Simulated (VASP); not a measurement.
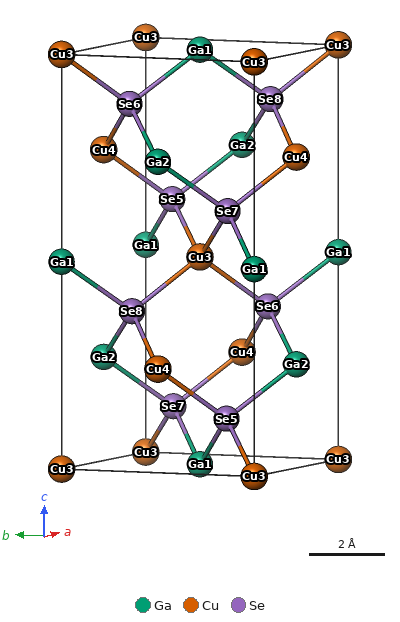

**Figure 1.** The structure as given in the input (ball-and-stick view of the cell 2 times as large as that of the calculation, set on its symmetry axes, seen at an oblique angle; atoms are numbered from 1 in the order of the input). Near neighbours in the crystal (not all of them lie inside the picture): Ga has 4 Se at 2.47 Å; Cu has 4 Se at 2.43 Å; Se has 2 Cu at 2.43 Å and 2 Ga at 2.47 Å.

# Run report: GaCuSe₂, geometry relaxation (part 1 of 3)

- system: GaCuSe₂ (I-42d, 8 atoms in the cell)
- method: Kohn-Sham DFT of a periodic cell, PBE, VASP PAW PBE potentials, minimal, no spin polarisation (VASP 6.6.1)

The structure derives from an entry of the Crystallography Open Database.

## INCAR
```
PREC = Accurate ; ENCUT = 300
EDIFF = 1E-7 ; ISMEAR = 1
SIGMA = 0.1 ; LREAL = F
LASPH = T ; NELM = 80
ALGO = Normal ; ISIF = 3
LWAVE = F ; LCHARG = F
GGA = PE ; IBRION = 2
NSW = 90 ; EDIFFG = -0.005
KPAR = 4
```

## KPOINTS
```
regular mesh
0
Gamma
  5 5 5
```

## POSCAR
```
GaCuSe2                                 
1.0
   -2.8342777403      2.8342777403      5.6121166492
    2.8342777403     -2.8342777403      5.6121166492
    2.8342777403      2.8342777403     -5.6121166492
  Ga              Cu              Se            
     2     2     4
Direct
     0.5000000000000000    0.5000000000000000    0.0000000000000000
     0.2500000000000000    0.7500000000000000    0.5000000000000000
     0.0000000000000000    0.0000000000000000    0.0000000000000000
     0.7500000000000000    0.2500000000000000    0.5000000000000000
     0.3750000000000000    0.3684242587444677    0.4934242587444677
     0.6315757412555323    0.1250000000000000    0.0065757412555322
     0.8750000000000000    0.8815757412555323    0.5065757412555323
     0.1184242587444678    0.6250000000000000    0.9934242587444677
```

Hardware: 4 threads of Intel Xeon @ 2.50GHz (Skylake/Cascade Lake), 64 GiB of memory available, shared host.

Launch command:
```bash
cat potpaw_PBE.64/Ga/POTCAR potpaw_PBE.64/Cu/POTCAR potpaw_PBE.64/Se/POTCAR > POTCAR
mpirun -np 4 vasp_std > vasp.out
```

## OSZICAR
```
N       E                     dE             d eps       ncg     rms          rms(c)
DAV:   1     0.335303848705E+03    0.33530E+03   -0.15161E+04  1116   0.106E+03
DAV:   2     0.990479090323E+01   -0.32540E+03   -0.31641E+03  1116   0.291E+02
DAV:   3    -0.306323607807E+02   -0.40537E+02   -0.39946E+02  1568   0.114E+02
DAV:   4    -0.327292922967E+02   -0.20969E+01   -0.20733E+01  1493   0.263E+01
DAV:   5    -0.327968644815E+02   -0.67572E-01   -0.67500E-01  1489   0.482E+00    0.120E+01
DAV:   6    -0.330574864703E+02   -0.26062E+00   -0.34916E+01  1562   0.108E+02    0.919E+00
DAV:   7    -0.310903040150E+02    0.19672E+01   -0.80154E+00  1391   0.852E+01    0.412E+00
DAV:   8    -0.313575630746E+02   -0.26726E+00   -0.48178E+00  1842   0.323E+01    0.349E+00
DAV:   9    -0.311854598562E+02    0.17210E+00   -0.12265E+00  1650   0.232E+01    0.463E-01
DAV:  10    -0.311921200264E+02   -0.66602E-02   -0.69314E-02  1769   0.494E+00    0.379E-01
DAV:  11    -0.311921261697E+02   -0.61433E-05   -0.35060E-02  1778   0.424E+00    0.218E-01
DAV:  12    -0.311913171228E+02    0.80905E-03   -0.60296E-03  1792   0.166E+00    0.566E-02
DAV:  13    -0.311913065902E+02    0.10533E-04   -0.58948E-04  1794   0.310E-01    0.148E-02
DAV:  14    -0.311913219563E+02   -0.15366E-04   -0.12628E-04  1800   0.142E-01    0.147E-02
DAV:  15    -0.311913196450E+02    0.23113E-05   -0.14813E-05  1707   0.758E-02    0.537E-03
DAV:  16    -0.311913200138E+02   -0.36875E-06   -0.63493E-06  1793   0.197E-02    0.293E-03
DAV:  17    -0.311913199243E+02    0.89438E-07   -0.76737E-07  1490   0.888E-03
   1 F= -.31191320E+02 E0= -.31191468E+02  d E =-.311913E+02
       N       E                     dE             d eps       ncg     rms          rms(c)
DAV:   1    -0.312060396893E+02   -0.14720E-01   -0.25573E-01  1295   0.850E+00    0.949E-01
DAV:   2    -0.312001720464E+02    0.58676E-02   -0.19361E-01  1308   0.107E+01    0.527E-01
DAV:   3    -0.311921706773E+02    0.80014E-02   -0.49753E-02  1294   0.558E+00    0.166E-01
DAV:   4    -0.311918386330E+02    0.33204E-03   -0.36918E-03  1330   0.271E-01    0.885E-02
DAV:   5    -0.311917137349E+02    0.12490E-03   -0.78608E-04  1771   0.676E-01    0.328E-02
DAV:   6    -0.311917235260E+02   -0.97911E-05   -0.21714E-04  1756   0.908E-02    0.164E-02
DAV:   7    -0.311917117855E+02    0.11740E-04   -0.29182E-05  1750   0.658E-02    0.953E-03
DAV:   8    -0.311917110597E+02    0.72581E-06   -0.78966E-06  1904   0.365E-02    0.299E-03
DAV:   9    -0.311917110141E+02    0.45613E-07   -0.93204E-07  1534   0.144E-02
   2 F= -.31191711E+02 E0= -.31191896E+02  d E =-.391090E-03
       N       E                     dE             d eps       ncg     rms          rms(c)
DAV:   1    -0.311930082701E+02   -0.12972E-02   -0.21715E-02  1295   0.246E+00    0.283E-01
DAV:   2    -0.311925765705E+02    0.43170E-03   -0.17179E-02  1301   0.311E+00    0.161E-01
DAV:   3    -0.311918105981E+02    0.76597E-03   -0.43430E-03  1322   0.174E+00    0.452E-02
DAV:   4    -0.311918006829E+02    0.99152E-05   -0.44807E-04  1693   0.152E-01    0.344E-02
DAV:   5    -0.311917805925E+02    0.20090E-04   -0.13537E-04  1849   0.267E-01    0.105E-02
DAV:   6    -0.311917827389E+02   -0.21464E-05   -0.26907E-05  1626   0.291E-02    0.584E-03
DAV:   7    -0.311917816062E+02    0.11327E-05   -0.27478E-06  1756   0.209E-02    0.348E-03
DAV:   8    -0.311917812233E+02    0.38294E-06   -0.10631E-06  1665   0.162E-02    0.121E-03
DAV:   9    -0.311917811555E+02    0.67841E-07   -0.49188E-07   903   0.646E-03
   3 F= -.31191781E+02 E0= -.31191955E+02  d E =-.461231E-03
       N       E                     dE             d eps       ncg     rms          rms(c)
DAV:   1    -0.311917949946E+02   -0.13771E-04   -0.23023E-04  1323   0.255E-01    0.291E-02
DAV:   2    -0.311917896505E+02    0.53441E-05   -0.18023E-04  1329   0.321E-01    0.164E-02
DAV:   3    -0.311917816551E+02    0.79954E-05   -0.45808E-05  1329   0.177E-01    0.478E-03
DAV:   4    -0.311917811110E+02    0.54409E-06   -0.43614E-06  1622   0.133E-02    0.332E-03
DAV:   5    -0.311917809249E+02    0.18607E-06   -0.11658E-06  1586   0.259E-02    0.107E-03
DAV:   6    -0.311917808944E+02    0.30497E-07   -0.37762E-07   890   0.349E-03
   4 F= -.31191781E+02 E0= -.31191956E+02  d E =-.460970E-03
       N       E                     dE             d eps       ncg     rms          rms(c)
DAV:   1    -0.311917842047E+02   -0.32798E-05   -0.58987E-05  1330   0.126E-01    0.150E-02
DAV:   2    -0.311917832398E+02    0.96490E-06   -0.49440E-05  1322   0.168E-01    0.871E-03
DAV:   3    -0.311917810866E+02    0.21532E-05   -0.12586E-05  1315   0.923E-02    0.232E-03
DAV:   4    -0.311917812338E+02   -0.14720E-06   -0.11076E-06  1671   0.781E-03    0.176E-03
DAV:   5    -0.311917811699E+02    0.63873E-07   -0.25766E-07   786   0.133E-02
   5 F= -.31191781E+02 E0= -.31191956E+02  d E =-.461246E-03
       N       E                     dE             d eps       ncg     rms          rms(c)
DAV:   1    -0.311918205328E+02   -0.39299E-04   -0.13135E-03  1153   0.223E-01    0.335E-02
DAV:   2    -0.311918120972E+02    0.84356E-05   -0.56361E-05  1673   0.794E-02    0.195E-02
DAV:   3    -0.311918061990E+02    0.58982E-05   -0.81629E-06  1800   0.494E-02    0.494E-03
DAV:   4    -0.311918061252E+02    0.73810E-07   -0.39489E-06  1758   0.409E-02    0.234E-03
DAV:   5    -0.311918060454E+02    0.79787E-07   -0.61495E-07  1067   0.177E-02
   6 F= -.31191806E+02 E0= -.31191980E+02  d E =-.248755E-04
```

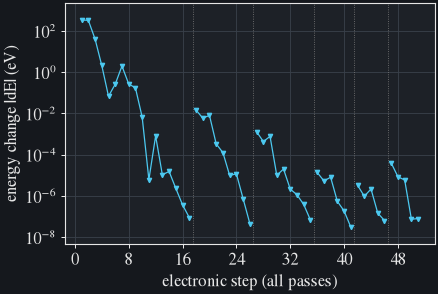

**Figure 2.** Convergence of the self-consistent field: energy change |dE| against the electronic step. Each stretch between dotted lines is the SCF of one geometry step of a relaxation. The 6 ionic steps take 5 to 17 electronic steps each. The density is held fixed in the first few steps, and dE rises again when its update begins.

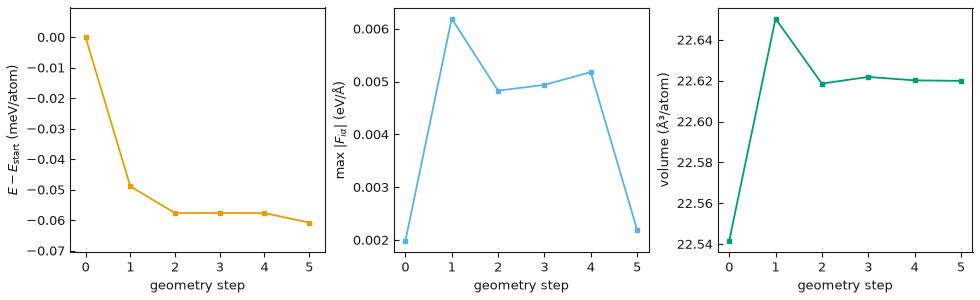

**Figure 3.** Progress of the relaxation, step by step (steps are counted from 0). The energy falls by 0.1 meV per atom in 5 geometry steps. Largest force component: 0.002 eV/Å at the start, 0.0022 eV/Å at the end. No atom moves by more than 0.005 Å relative to the cell. The volume changes by +0.3 %, with a = b 5.669 → 5.673 Å (+0.1 %), c 11.224 → 11.244 Å (+0.2 %). The space group stays I-42d (No. 122).

## Parts of OUTCAR
```
PREC = Accurate
   ENCUT = 300
   EDIFF = 1E-7
   ISMEAR = 1
   LREAL = F
   LASPH = T
   NELM = 80
   ISIF = 3
   GGA = PE
   IBRION = 2
   NSW = 90
   EDIFFG = -0.005

 ion  position               nearest neighbor table
   1  0.500  0.500  0.000-   6 2.47   8 2.47   5 2.47   7 2.47
   2  0.250  0.750  0.500-   5 2.47   7 2.47   8 2.47   6 2.47
   3  0.000  0.000  0.000-   5 2.43   6 2.43   8 2.43   7 2.43
   4  0.750  0.250  0.500-   5 2.43   7 2.43   8 2.43   6 2.43
   5  0.375  0.368  0.493-   3 2.43   4 2.43   1 2.47   2 2.47
   6  0.632  0.125  0.007-   3 2.43   4 2.43   1 2.47   2 2.47
   7  0.875  0.882  0.507-   4 2.43   3 2.43   2 2.47   1 2.47
   8  0.118  0.625  0.993-   3 2.43   4 2.43   2 2.47   1 2.47

  LATTYP: Found a body centered tetragonal cell.
 ALAT       =     5.6685554806
 C/A-ratio  =     1.9800870498

  Lattice vectors:

 A1 = (  -2.8342777403,   2.8342777403,   5.6121166492)
 A2 = (   2.8342777403,  -2.8342777403,   5.6121166492)
 A3 = (   2.8342777403,   2.8342777403,  -5.6121166492)

Analysis of symmetry for initial positions (statically):
=====================================================================
 Subroutine PRICEL returns:
 Original cell was already a primitive cell.

 Routine SETGRP: Setting up the symmetry group for a
 body centered tetragonal supercell.

 Subroutine GETGRP returns: Found  8 space group operations
 (whereof  4 operations were pure point group operations)
 out of a pool of 16 trial point group operations.

The static configuration has the point symmetry S_4 .
 The point group associated with its full space group is D_2d.

Analysis of symmetry for dynamics (positions and initial velocities):
=====================================================================
 Subroutine PRICEL returns:
 Original cell was already a primitive cell.

 Routine SETGRP: Setting up the symmetry group for a
 body centered tetragonal supercell.

 Subroutine GETGRP returns: Found  8 space group operations
 (whereof  4 operations were pure point group operations)
 out of a pool of 16 trial point group operations.

The dynamic configuration has the point symmetry S_4 .
 The point group associated with its full space group is D_2d.

 Subroutine INISYM returns: Found  8 space group operations
 (whereof  4 operations are pure point group operations),
 and found     1 'primitive' translations

----------------------------------------------------------------------------------------

                                     Primitive cell

  volume of cell :     180.3315

  direct lattice vectors                    reciprocal lattice vectors
    -2.834277740  2.834277740  5.612116649     0.000000000  0.176411787  0.089092945
     2.834277740 -2.834277740  5.612116649     0.176411787  0.000000000  0.089092945
     2.834277740  2.834277740 -5.612116649     0.176411787  0.176411787  0.000000000

  length of vectors
     6.896529120  6.896529120  6.896529120     0.197632668  0.197632668  0.249483941

  position of ions in fractional coordinates (direct lattice)
     0.500000000  0.500000000  0.000000000
     0.250000000  0.750000000  0.500000000
     0.000000000  0.000000000  0.000000000
     0.750000000  0.250000000  0.500000000
     0.375000000  0.368424259  0.493424259
     0.631575741  0.125000000  0.006575741
     0.875000000  0.881575741  0.506575741
     0.118424259  0.625000000  0.993424259

  ion indices of the primitive-cell ions
   primitive index   ion index
                 1           1
                 2           2
                 3           3
                 4           4
                 5           5
                 6           6
                 7           7
                 8           8

----------------------------------------------------------------------------------------

 KPOINTS: regular mesh

Automatic generation of k-mesh.
 Grid dimensions read from file:
 generate k-points for:    5    5    5

 Generating k-lattice:

  Cartesian coordinates                     Fractional coordinates (reciprocal lattice)
     0.000000000  0.035282357  0.017818589     0.200000000  0.000000000  0.000000000
     0.035282357  0.000000000  0.017818589     0.000000000  0.200000000  0.000000000
     0.035282357  0.035282357  0.000000000     0.000000000  0.000000000  0.200000000

  Length of vectors
     0.039526534  0.039526534  0.049896788

  Shift w.r.t. Gamma in fractional coordinates (k-lattice)
     0.000000000  0.000000000  0.000000000

 Subroutine IBZKPT returns following result:
 ===========================================

 Found     18 irreducible k-points:

 Following reciprocal coordinates:
            Coordinates               Weight
  0.000000  0.000000  0.000000      1.000000
  0.200000  0.000000 -0.000000      8.000000
  0.400000  0.000000 -0.000000      8.000000
  0.200000  0.200000 -0.000000      8.000000
  0.400000  0.200000 -0.000000     16.000000
 -0.400000  0.200000  0.000000     16.000000
 -0.200000  0.200000  0.000000      4.000000
  0.400000  0.400000 -0.000000      8.000000
 -0.400000  0.400000  0.000000      4.000000
  0.200000  0.200000  0.200000      8.000000
 -0.200000  0.200000  0.200000      4.000000
 -0.400000  0.400000  0.200000      8.000000
 -0.200000  0.400000  0.200000      8.000000
 -0.400000 -0.400000  0.200000      8.000000
 -0.200000 -0.400000  0.200000      8.000000
 -0.200000 -0.200000  0.200000      2.000000
 -0.400000  0.400000  0.400000      4.000000
 -0.400000 -0.400000  0.400000      2.000000
```

Run time: the PBE cell relaxation behind this (8 atoms in its input) took 97 s (wall time) on 4 MPI ranks of Intel Xeon Platinum 8259CL (Skylake/Cascade Lake). The machine was shared with other jobs, which can slow a run.
